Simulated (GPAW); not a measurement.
# MgO (Periclase): converging an optical spectrum

Aim: the local-field cutoff that the static response and the spectrum of MgO (Periclase) need.

Calculated with GPAW 26.7.0; DFT, PBE, plane-wave PAW (GPAW data sets), scalar-relativistic, RPA, optical limit.

The database entry behind the starting cell differs from later determinations by our own check (about 0.1 % long), so it need not match the best structure at ambient conditions.

**1. The structure**

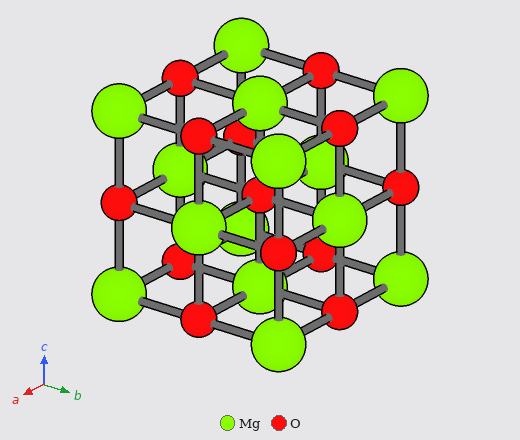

The cell as given, from a free direction (magnesium green, oxygen red). This picture shows the conventional cell, with its axes. Some periodic images of atoms are drawn too.

As a file:

```xyz
2
Lattice="0.0000 2.1085 2.1085 2.1085 0.0000 2.1085 2.1085 2.1085 0.0000" Properties=species:S:1:pos:R:3 pbc="T T T"
Mg    0.0000    0.0000    0.0000
O     2.1085    2.1085    2.1085
```

**2. Spectrum**

Transitions between filled and empty bands, summed over the zone, give the optical response, so mesh, band count and broadening shape it.

The size of the dielectric matrix is changed.

The input, df.py:

```python
from gpaw.response.df import DielectricFunction

df = DielectricFunction('full.gpw', frequencies={'type': 'nonlinear', 'domega0': 0.03, 'omega2': 8},
                        ecut=20,
                        eta=0.12,
                        nbands=22,
                        txt='df.txt')
for direction in ['x']:
    df.get_dielectric_function(xc='RPA', direction=direction, filename=f'df_{direction}.csv')
```

Started as:

```bash
OMP_NUM_THREADS=1 python df.py
```

Numbers of over 12 decimals in the logs are rounded to 6 here.

What it wrote:

```text
Using integrator: PointIntegrator
NonLinearFrequencyDescriptor(from 0.000 to 119.164 eV, 555 points)
Nonperiodic BCs:  [False False False]
Using integrator: PointIntegrator
NonLinearFrequencyDescriptor(from 0.000 to 119.164 eV, 555 points)
Nonperiodic BCs:  [False False False]

Calculating chi0 body with:
    Ground state adapter containing:
    Number of spins: 1
    Number of kpoints: 4913
    Number of irreducible kpoints: 165
    Number of completely occupied states: 8
    Number of partially occupied states: 8

    Linear response parametrization:
    q_c: [0.0, 0.0, 0.0]
[...]
Calculating chi0 optical extensions with:
    Ground state adapter containing:
    Number of spins: 1
    Number of kpoints: 4913
    Number of irreducible kpoints: 165
    Number of completely occupied states: 8
    Number of partially occupied states: 8

    Linear response parametrization:
    Number of frequency points: 555
    Planewave cutoff: 20.0
    Number of bands: 22
    Number of planewaves: 1
    Broadening (eta): 0.12
Integrating chi0 head and wings.

Symmetries of q_c:
    Direct symmetries (Uq -> q): 48
    Indirect symmetries (TUq -> q): 0
In total 48 allowed symmetries.

165 groups of equivalent kpoints. 96.641563% reduction.

Integral kind: spectral function wings
```

It took 8.1 s on 1 thread of Arm Neoverse V2, shared host; peak memory 0.2 GiB.

The Im ε, E ∥ x has structure finer than the step of the table below, so its rows give means over 1 eV, whole bins alone (the curve runs from 0 to 14.0 eV). Peaks (eV: height): 8.7: 3.62, 11.1: 5.62.

Values under the direct gap are tails of Lorentzian lines. Im ε, E ∥ x against photon energy; means over each step:

| photon energy (eV) | Im ε, E ∥ x |
| --- | --- |
| 1 | 0.00524 |
| 2 | 0.0117 |
| 3 | 0.0219 |
| 4 | 0.0507 |
| 5 | 0.446 |
| 6 | 0.961 |
| 7 | 1.23 |
| 8 | 1.95 |
| 9 | 3.14 |
| 10 | 2.98 |
| 11 | 4.58 |
| 12 | 3.34 |
| 13 | 2.62 |

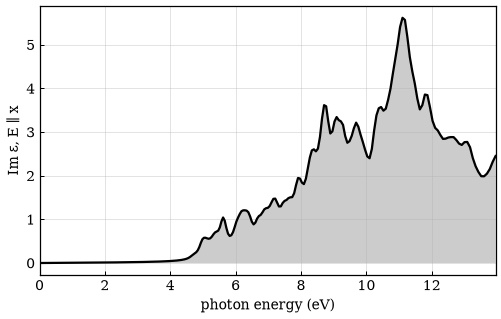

Im ε, E ∥ x, plotted against photon energy.

**3. Local-field cutoff**

This series holds local fields. The dielectric matrix grows with this cutoff, and its cost grows faster.

df.py: that of step 2 with these lines changed.

```diff
@@ -3,3 +3,3 @@
 df = DielectricFunction('full.gpw', frequencies={'type': 'nonlinear', 'domega0': 0.03, 'omega2': 8},
-                        ecut=20,
+                        ecut=35,
                         eta=0.12,
```

The other runs of the series differ from it in this setting alone.

```
local-field cutoff  electronic dielectric constant ε∞, mean over x, y and z (by symmetry where fewer were run)  against the last (%)  main peak (eV)  curve against the last (%)   time  memory (GiB)
             20 eV                                                                                       3.178                 +7.10           11.13                        13.5  8.1 s           0.2
             35 eV                                                                                       3.037                 +2.36           11.15                        10.8  8.3 s          0.21
             50 eV                                                                                       3.037                 +2.36           11.15                        10.8  8.3 s          0.21
             90 eV                                                                                       3.025                 +1.94           11.16                         7.3  8.5 s          0.22
            110 eV                                                                                       2.986                 +0.65           11.17                         2.4  9.3 s          0.29
            140 eV                                                                                       2.984                 +0.58           11.17                         2.1  9.4 s          0.31
            180 eV                                                                                       2.972                 +0.17           11.18                         0.6   12 s          0.52
            230 eV                                                                                       2.967                 +0.00           11.18                         0.0   16 s          0.92
```

The curve's departure is the area between Im ε of a run and of the last, over the area under the last, as far as both reach. Times are for 1 thread of Arm Neoverse V2, shared host.

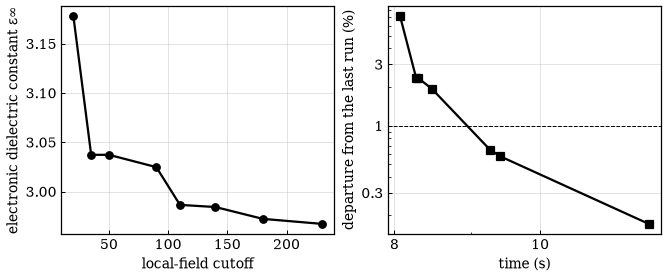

The result against the local-field cutoff, and its departure from the last run against time; the dashed line marks 1 %.

The Im ε has structure finer than the step of the table below, so its rows give means over 1 eV, whole bins alone (the curve runs from 0 to 14.0 eV). Peaks (eV: height): 20 eV 8.7: 3.62, 11.1: 5.62; 110 eV 8.8: 3.26, 11.2: 5.07; 230 eV 8.8: 3.14, 11.2: 5.14.

The runs together. Im ε against photon energy; means over each step:

| photon energy (eV) | 20 eV | 110 eV | 230 eV |
| --- | --- | --- | --- |
| 1 | 0.00524 | 0.00470 | 0.00458 |
| 2 | 0.0117 | 0.0105 | 0.0102 |
| 3 | 0.0219 | 0.0196 | 0.0190 |
| 4 | 0.0507 | 0.0456 | 0.0440 |
| 5 | 0.446 | 0.404 | 0.387 |
| 6 | 0.961 | 0.865 | 0.825 |
| 7 | 1.23 | 1.09 | 1.04 |
| 8 | 1.95 | 1.68 | 1.59 |
| 9 | 3.14 | 2.88 | 2.78 |
| 10 | 2.98 | 2.84 | 2.83 |
| 11 | 4.58 | 4.11 | 4.16 |
| 12 | 3.34 | 3.01 | 3.08 |
| 13 | 2.62 | 2.16 | 2.17 |

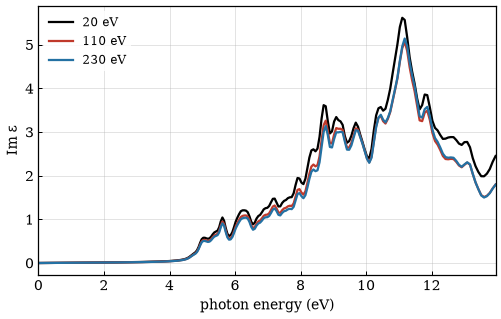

Im ε, plotted against photon energy.

From 110 eV on, the result stays within 1 % of the last run, at 57 % of its time. The whole curve is within 5 % from 110 eV on. The first run holds no local fields at all, since the cutoff lies under the shortest reciprocal vector.

**4. Summary of results**

- local-field cutoff: 110 eV (2.986, 9.3 s)

What this shows: Settings that hold the static response within 1 %: local-field cutoff: 110 eV. The cheapest run is off by 7.1 %. For the whole curve within 5 %: local-field cutoff: 110 eV. The other settings weren't varied here. Convergence concerns the numerics only. Excitons and phonon-assisted transitions are missing; PBE gaps are as a rule too small, which pulls the onset down and ε∞ up. The sum runs over mesh points, so small or evenly spaced maxima can still be ripples of the mesh. The local-field cutoff is low, so local fields may not be converged. In this version of GPAW the matrix elements of the optical limit are incomplete, which can lower ε − 1 by up to a tenth where first-row anions or d states rule, and shift it by more in d metals.

[Machine, clock and banner lines and Python warnings are left out of the logs.]

[Logs are printed without paths, hosts, clocks, repeated set-up lines and the standing remarks that a program may print on its own settings, such as how far it seeks lower states.]

[Hosts, paths, dates, database ids (printed as entryN), source tags and the programs' standing remarks are cut or masked in the printed files.]
